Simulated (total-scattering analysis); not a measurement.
# Which pairs make the peaks of G(r)? The case of glassy 70SiO₂–9CoO–20Na₂O (mol %)

The sample is glassy 70SiO₂–9CoO–20Na₂O (mol %) at 300 K, 2401 atoms in a periodic box. The method: classical molecular dynamics, Morse and Coulomb pair potential with partial charges (Pedone, Malavasi, Menziani, Cormack and Segre, J. Phys. Chem. B 110, 11780 (2006)). The density is 2.58 g/cm³. All curves are averages over 8.0 ps. How it was made: 2401 atoms placed at random at 2.46 g/cm³, melted at 4000 K for 8 ps, cooled at 200 K/ps. So fast a quench leaves no time for crystals.

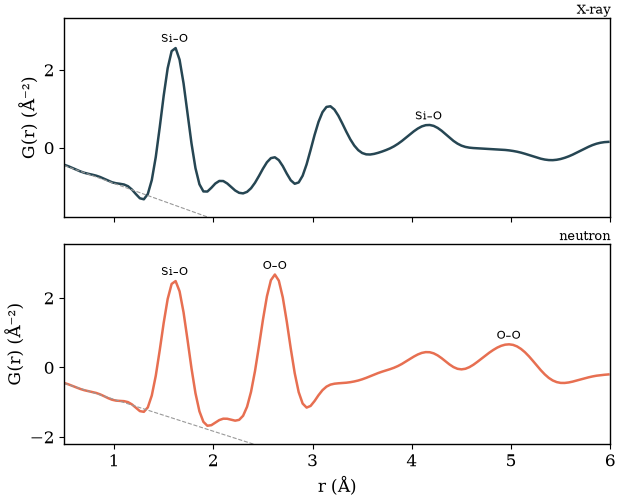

In the X-ray curve the peak at 1.61 Å comes mainly from Si–O pairs and that at 4.17 Å from Si–O pairs. In the neutron curve the peak at 1.61 Å comes mainly from Si–O pairs, that at 2.62 Å from O–O pairs and that at 4.98 Å from O–O pairs. X-rays bring out Si–Si (10 % of their weight at Q = 0, 4 % for neutrons), neutrons O–O (46 % against 20 %). At small r no two atoms meet, and G(r) follows −4πρ₀r (dashed) with ρ₀ = 0.0730 atoms per Å³. Measured curves are checked by that slope. The curves include the broadening of a measurement up to Q = 20 Å⁻¹ with a Lorch window.

Values given without a source come from calculations.

The run (LAMMPS, dynamics of 20889 steps in all, Na334Co77Si582O1408, 2401 atoms) took 3.3 min on 1 thread of AMD EPYC 9R45 (Zen 5), shared host.
